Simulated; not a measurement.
Related calculations, starting from GaP (F-43m).

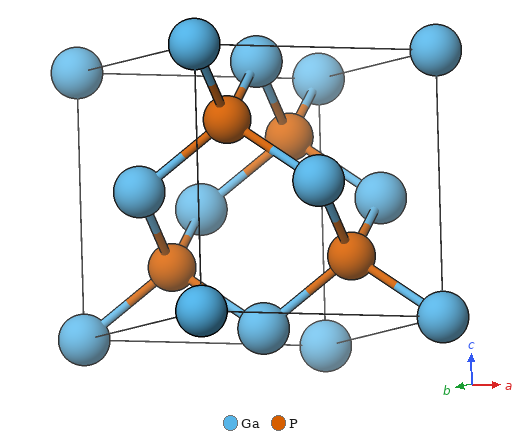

The structure (gallium blue, phosphorus orange). Bonds to atoms that aren't drawn are left out. Some periodic images of atoms are drawn too.

Symmetry: F-43m, No. 216, cubic system. Conventional cell: a = 5.451 Å, b = 5.451 Å, c = 5.451 Å, α = 90.00°, β = 90.00°, γ = 90.00°. Nearest to Ga lie 4 P at 2.36 Å. P has 4 Ga at 2.36 Å nearest. Farther neighbours are not listed.

```
Ga P
1.0
     0.00000    2.72525    2.72525
     2.72525    0.00000    2.72525
     2.72525    2.72525    0.00000
Ga P
1 1
Direct
  0.00000 0.00000 0.00000
  0.25000 0.25000 0.25000
```

The cell and positions come from the Crystallography Open Database and are kept as given unless a step says otherwise.

Gaps on one mesh (6×6×6 mesh, 168 empty bands, screening to 150 eV, PAW set soft_1 files) as the start is changed. Program: an electronic-structure code.

```tsv
run	U (eV)	start gap (eV)	G0W0 gap (eV)
PBE	0	1.651	2.160
PBE+U(Ga-d,3)	3	1.659	2.162
PBE+U(Ga-d,5)	5	1.664	2.163
```

Q: Fit the last column against U by a straight line and predict the withheld run, PBE+U(Ga-d,4) (U = 4). How good is the prediction?

Least squares: the means are x = 2.667 and y = 2.162 eV; Σ(x − x̄)(y − ȳ) = 0.008226 and Σ(x − x̄)² = 12.67, so the slope is 0.0006494.

G0W0: 2.160 +0.00065 x eV, with an r.m.s. residual of 0.000 eV. It predicts 2.162 eV; the run gave 2.162 eV, a miss of +0.000 eV, 0 % of the range of the series. The prediction is good.

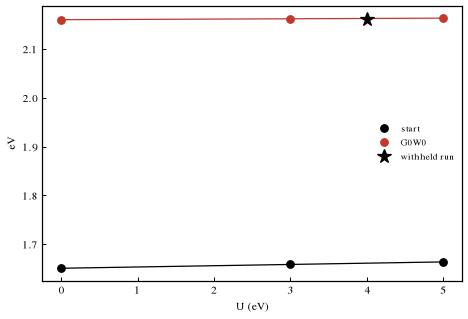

The fit and the withheld run.

The slopes are 0.003 (start) and 0.001 (G0W0) eV per unit.

Limits: not at the basis limit; no spin-orbit coupling.

Measured cost of this study's runs, whether or not they are used above (G0W0, GaP, 2 atoms, k-mesh 6×6×6, cutoff 420 eV, 168 empty bands, screening cutoff 150 eV, contour deformation), all on 1 × NVIDIA H100 80GB HBM3 (shared by up to 6 runs) with 3 threads of AMD EPYC 7R13 (Zen 3), shared host:

| level | runs | wall time |
| --- | --- | --- |
| PBE | 1 | 19 s |
| PBE+U | 3 | 7.6 to 10 s each |

[Paths, hosts, dates, memory and timing lines, banners, echoed tables and standing remarks are left out of the program output.]

[Logs are printed without paths, hosts, clocks, repeated set-up lines and the standing remarks that a program may print on its own settings, such as how far it seeks lower states.]

[Runs of the session that timed out or met a known fault of the program may be left out.]

[Cells called generated may have been cut or substituted from an entry of the Crystallography Open Database or the Materials Project.]

[Hosts, paths, dates, database ids (printed as entryN), source tags and the programs' standing remarks are cut or masked in the printed files.]
